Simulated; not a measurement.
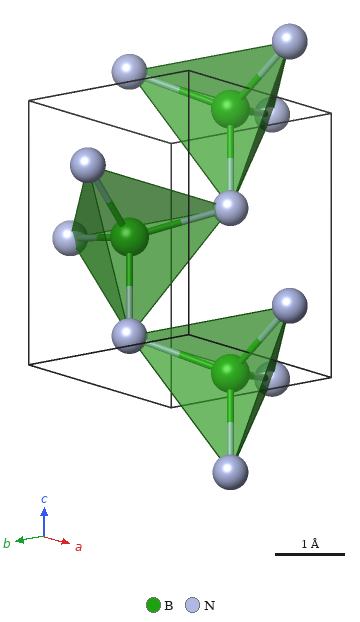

Figure 1. The structure as given in the input (polyhedral view of the cell of the calculation, seen at an oblique angle; polyhedra are completed across the faces of the cell).

# Run report: BN, single-point calculation

BN (P6₃mc, 4 atoms in the cell), computed with DFT r2SCAN, scalar-relativistic, plane waves, PAW, no spin polarisation.

The structure derives from a Materials Project entry. It belongs to a series of runs on one base structure; here: the database's cell and atoms.

### The input
```yaml
crystal:
  lattice:
    - [2.5539396017, 0.0, 0.0]
    - [-1.2769698009, 2.2117765748, 0.0]
    - [0.0, 0.0, 4.226855]
  atoms:
    - { symbol: B, position: [0.66666667, 0.33333333, 0.999724] }
    - { symbol: B, position: [0.33333333, 0.66666667, 0.499724] }
    - { symbol: "N", position: [0.66666667, 0.33333333, 0.625276] }
    - { symbol: "N", position: [0.33333333, 0.66666667, 0.125276] }
basis:
  ecutwfc: 500
kpoints:
  mp_grid: { grid: [12, 12, 6] }
hamiltonian:
  xc: r2scan
scf:
  occupations: { method: gaussian, width: 0.02 }
output:
  forces: true
  stress: true
  eigenvalues: true
  populations: true
  write_density: true
  write_potential: true
  elf: true
  volumetric_format: npy
```

Command:
```bash
dft run input.yaml --threads 1 --pin off --max-ram 2560MiB --backend cpu --events-out ev --progress --plain --runs-dir out
```

### What the program printed
```
Engine: dft, x86_64-unknown-linux-gnu
Pseudopotentials: kind: paw
Pseudopotential: B, paw, valence charge 3, recommended cutoff 500 eV (meta_gga), B.paw
Pseudopotential: N, paw, valence charge 5, recommended cutoff 500 eV (meta_gga), N.paw
Functional definition: r2SCAN
  parameter k0 = 0.174
  parameter k1 = 0.065
  parameter a1 = 4.9479
  exchange = r2scan_x(k0 = k0, k1 = k1, a1 = a1)
  correlation = r2scan_c
Crystal: 4 atoms, lattice volume = 23.876 Å³
Basis set: ecut = 500 eV, 591 PW (Γ), exchange–correlation on 80×80×128 points (64 copies of the dense FFT grid, shifted against one another)
Bands: 12, of which v1, the nominal top of the filled ones, is band 8 counted from 1 (7 counted from 0)
Symmetry: 12 space group operations
Space group: P63mc (ITA 186), of the structure as read, at distance tolerance 2.9e-5 Å
k-points: 76 of 864 (time reversal used)
Non-local potential: B, projectors of the file, l = 0: 2, l = 1: 2, l = 2: 1
Non-local potential: N, projectors of the file, l = 0: 2, l = 1: 2, l = 2: 1
PAW form: soft (Blöchl's): semilocal exchange-correlation on the pseudo side does not see the compensation charge
PAW frozen core: B, regenerated for the run's functional (the file was generated under x = pbe(κ = 0.804, μ = 0.2195149727645171), c = pbe(β = 0.06672455060314922))
PAW frozen core: N, regenerated for the run's functional (the file was generated under x = pbe(κ = 0.804, μ = 0.2195149727645171), c = pbe(β = 0.06672455060314922))
PAW one-centre angular grid: B, 302 points (default); XC on 160 Gauss nodes
PAW one-centre angular grid: N, 302 points (default); XC on 160 Gauss nodes
Initial density: superposition of atomic densities (neutral atoms: chi_scale 0, normalization atom), corrected by the library's trained network
Initial wavefunctions: pseudopotential atomic-orbital guess
Functional: x = r2scan, c = r2scan; τ floored in thin density (d = 2e-4 eV/Å³)
SCF iter   1: F=—  HF=-1087.746709 eV  |F-HF|=—  |Δ(HF+E_count)|=         —  Δρ=1.02e-2  dr2=1.67e-2  dr2_τ=6.27e-1  ethr=1.77e-3  ⟨swp⟩=5.7  Hψ=5505  notcnv=0
preconditioner: auto → none  [insulator: Δε(μ)=5.740 eV  Ē_g=18.670 eV  σ=0.020 eV  W_gap=1.00  n_scr=2 (ndim 8)  ℏωp=30.4 eV  f_vac=0.000  D(μ)=0.00/eV (n_scr^D=0)  ε∞_Penn≈3.7]
SCF iter   2: F=—  HF=-1087.931328 eV  |F-HF|=—  |Δ(HF+E_count)|=   1.85e-1  Δρ=6.34e-3  dr2=3.79e-3  dr2_τ=2.60e-4  ethr=1.04e-4  ⟨swp⟩=3.0  Hψ=2680  notcnv=0
SCF iter   3: F=—  HF=-1087.931750 eV  |F-HF|=—  |Δ(HF+E_count)|=   4.22e-4  Δρ=5.41e-4  dr2=2.94e-5  dr2_τ=4.13e-5  ethr=2.37e-5  ⟨swp⟩=3.0  Hψ=1807  notcnv=0
SCF iter   4: F=—  HF=-1087.931766 eV  |F-HF|=—  |Δ(HF+E_count)|=   1.56e-5  Δρ=1.07e-4  dr2=1.11e-6  dr2_τ=1.43e-7  ethr=1.84e-7  ⟨swp⟩=2.2  Hψ=1520  notcnv=0
SCF iter   5: F=—  HF=-1087.931766 eV  |F-HF|=—  |Δ(HF+E_count)|=   4.21e-7  Δρ=4.27e-5  dr2=3.71e-7  dr2_τ=2.20e-8  ethr=6.92e-9  ⟨swp⟩=2.0  Hψ=1513  notcnv=0
SCF iter   6: F=-1087.931766 eV  HF=-1087.931766 eV  |F-HF|=1.04e-9  |Δ(HF+E_count)|=   3.67e-8  Δρ=6.04e-6  dr2=2.13e-9  dr2_τ=5.04e-10  ethr=6.25e-10  ⟨swp⟩=6.0  Hψ=5571  notcnv=0
SCF 1 converged in 6 iterations: F = -1087.931766 eV  dr2 = 2.13e-9
  greatest PAW one-centre occupation: 0.796 electrons in one spin orbital (limit 2), on the N atom at site 3 (counted from 0), in its partial waves of l = 0
```

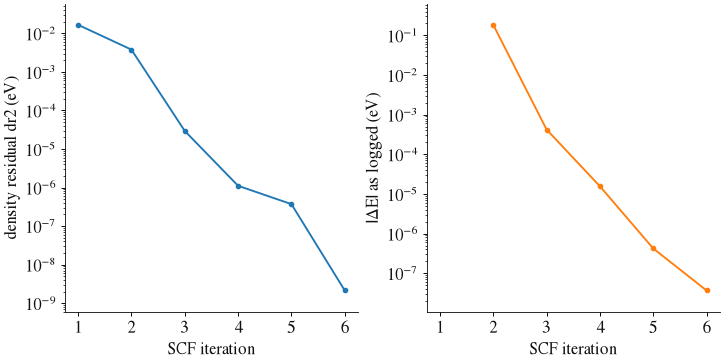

Figure 2. Convergence of the self-consistent field: density residual dr2 and size of the energy change against the SCF iteration. The residual falls at every step.

```
SCF converged after 6 iterations
Free energy (F): -1087.931766 eV
Harris-Foulkes:  -1087.931766 eV  (|F-HF|=1.04e-9)
Internal energy: -1087.931766 eV  (E = F + TS)
E sigma→0 (E₀):  -1087.931766 eV
Fermi energy:    13.879219 eV
--- Per-component energies (eV) ---
  E_band       = 42.071521
  E_kinetic    = 370.705966
  E_local      = -354.349177  (includes V_loc(G=0)·N_el)
  E_nonlocal   = 111.553242
  E_hartree    = 100.708298
  E_xc         = -184.336916
  E_vxc        = -255.123404  (∫ρ·V_xc dr)
  E_paw        = -418.785767  (= ΣΔE_a)
  E_vpaw       = -46.113033  (= ΣTr[D̂ρ^β])
  E_aug_tail   = 0.000046  (compensation charges beyond the density's cutoff)
  E_vtau       = 13.981485  (kinetic-family band-sum trace: ∫τ·v_τ [+ j·A + Jᵃ·Aᵃ] dr)
  E_ewald      = -713.331445
  E_core_change = -0.096013  (= ΣΔE_core)
  E_smearing   = -0.000000  (= −TS)
  E_closure    = -0.000000  (closes the sum)
  Σ components = -1087.931766   (vs F -1087.931766, Δ=0.00e0)
--- Forces (eV/Å), atoms counted from 1 ---
  atom   1  B      0.00000000     0.00000000     0.02471027
  atom   2  B     -0.00000000    -0.00000000     0.02471027
  atom   3  N     -0.00000000    -0.00000000    -0.02471523
  atom   4  N      0.00000000     0.00000000    -0.02471523
  max |Σ_I F_I| component: 9.93e-6 eV/Å
--- Stress (GPa, compression-positive) ---
       -4.519360      -0.000000       0.000000
       -0.000000      -4.519360       0.000000
        0.000000       0.000000      -5.183043
  P = ⅓ Tr σ = -4.7406 GPa (-47.406 kbar)
--- Band table (eV; the first three rows and the last of 76) ---
  k-point 0: bands = ["-10.3458", "-6.1729", "-0.2092", "8.8249", "8.8249", "10.7235", "11.0015", "11.0015", "20.0645", "20.0645", "20.2416", "21.0579"]
  k-point 1: bands = ["-10.1753", "-6.7203", "0.6440", "8.9459", "8.9459", "9.7909", "10.8218", "10.8218", "20.2671", "20.2671", "20.6646", "21.0673"]
  k-point 2: bands = ["-9.6706", "-7.8064", "2.6248", "7.6288", "9.2905", "9.2905", "10.3635", "10.3635", "20.8325", "20.8325", "21.0892", "21.0966"]
  k-point 75: bands = ["-4.8556", "-4.8556", "1.8506", "1.8506", "3.1238", "3.1238", "7.8781", "7.8781", "20.9390", "20.9390", "21.9015", "21.9015"]
--- Löwdin populations: 4 sites ---
  site symbol       q [e]
     0      B      2.6345
     1      B      2.6345
     2      N      5.3341
     3      N      5.3341
  spilling = 0.003926 (of n_electrons = 16.000000)
```

### File populations.tsv
```
# site	symbol	l	j	q
# orbitals = lowdin
# n_electrons = 16.000000
# spilling = 0.003926
0	B	0_2S	-	0.643130
0	B	1_2P	-	1.991370
1	B	0_2S	-	0.643130
1	B	1_2P	-	1.991370
2	N	0_2S	-	1.203005
2	N	1_2P	-	4.131084
3	N	0_2S	-	1.203005
3	N	1_2P	-	4.131084
```

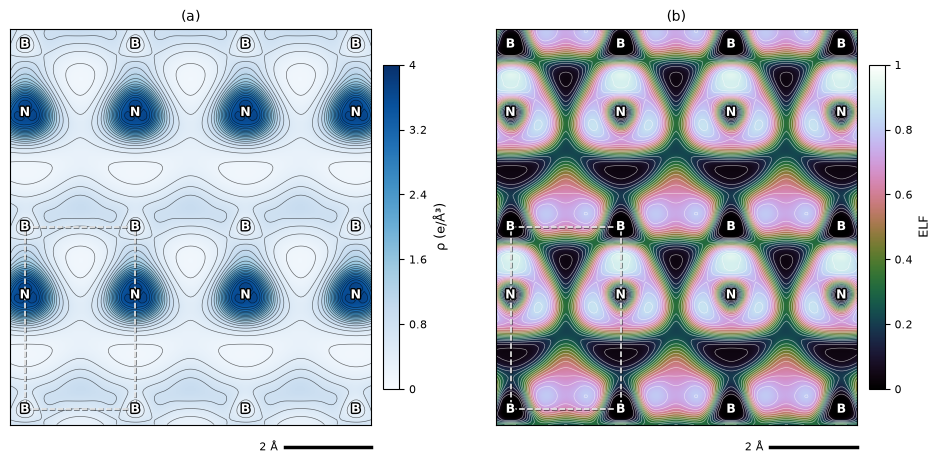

Figure 3. (a) valence electron density; (b) ELF on the (010) plane of the conventional cell. Away from the nuclei the density in this plane falls to 0.12 e/Å³ at its lowest. Core electrons are frozen (PAW), so the fields are smoothed inside the atomic spheres.

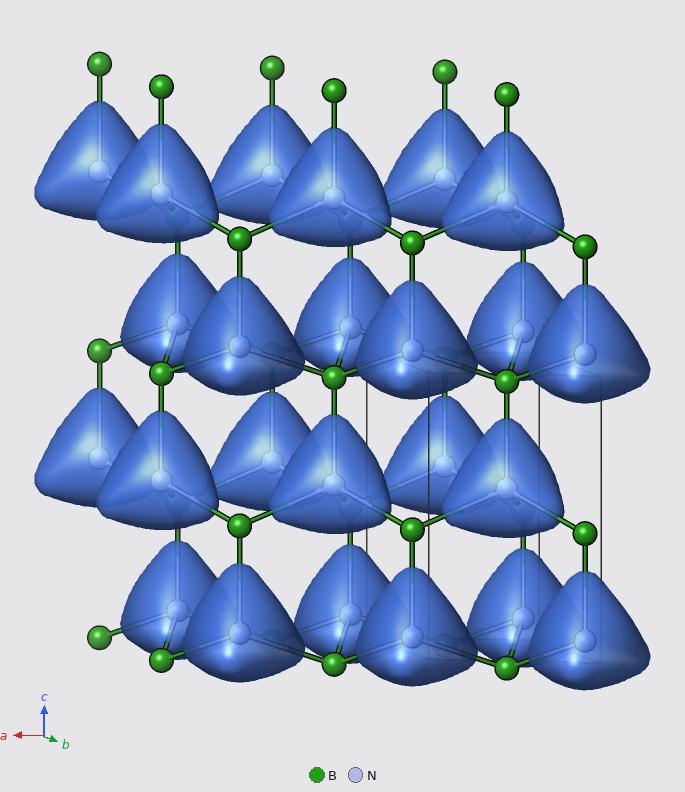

Figure 4. Isosurface of the valence pseudo-density at 1 e/Å³ (blue), seen at an oblique angle. Sticks mark near contacts. The outline is the cell set on symmetry axes. At this value the density breaks into separate islands; it holds about 50 % of the electrons treated as valence. On the grid the lowest density along these lines, outside the cores, is 1.2 e/Å³ (B–N, 1.57 Å).

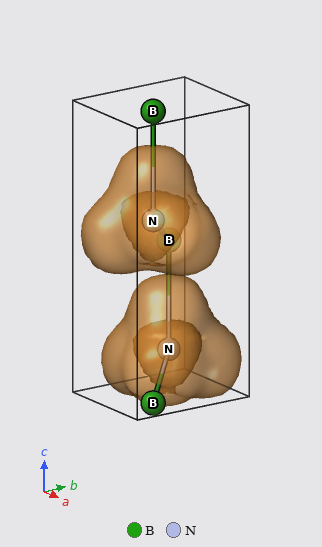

Figure 5. Isosurface of the electron localisation function at 0.7 (orange), seen slightly off an axis. Core shells and regions of very low density are left out. Sticks mark near contacts. The outline is the cell set on symmetry axes.

### Summary

| quantity | value |
| --- | --- |
| outcome | converged |
| space group (tolerance 0.01 Å) | P6₃mc (186) |
| electrons treated | 16 |
| free energy | −1087.9318 eV |
| Fermi energy | 13.879 eV |
| gap on the k-point mesh | 5.76 eV |
| pressure | −4.74 GPa |
| largest force (length of the vector) | 0.025 eV/Å |
| hardware | 1 thread of Intel Xeon (Granite Rapids), 192 GiB of memory available, shared host |
| wall time | 2.9 s |
| peak memory | 0.43 GiB |
